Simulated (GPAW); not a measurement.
# BeTe: electron bands with and without spin–orbit coupling

BeTe, cubic, space group F4̄3m (No. 216), with a = 5.540 Å. Bands by PBE in GPAW; spin–orbit coupling was added to the finished states, not iterated to self-consistency. Each panel has its zero at its own valence-band top.

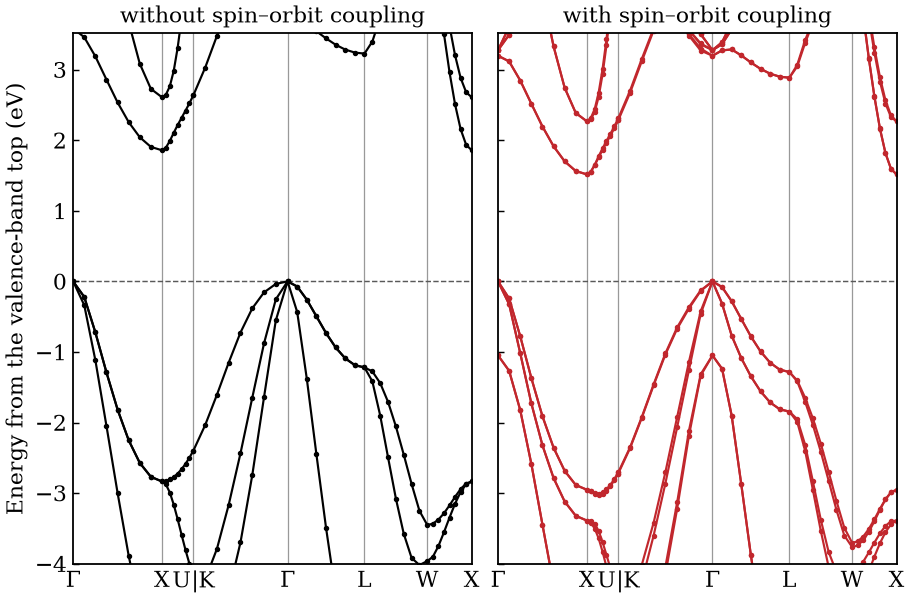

With spin–orbit coupling the gap on this path goes from 1.86 to 1.52 eV. The valence-band top, at Γ, is threefold degenerate without the coupling and splits by 1.05 eV with it.

Unless a measurement is named, the values are calculated.

Wall times in the study that this comes from, which may hold more runs than are used here (GPAW, PBE, BeTe, 2 atoms, cutoff 600 eV), all on 8 MPI ranks of Intel Xeon Platinum 8488C (Sapphire Rapids), shared host:

| run | k-mesh | wall time |
| --- | --- | --- |
| SCF | 8×8×8 | 5.2 s |
| bands | – | 6.3 s |

Each time is that of one step. Some steps read the files of earlier runs, which need not all be listed here.
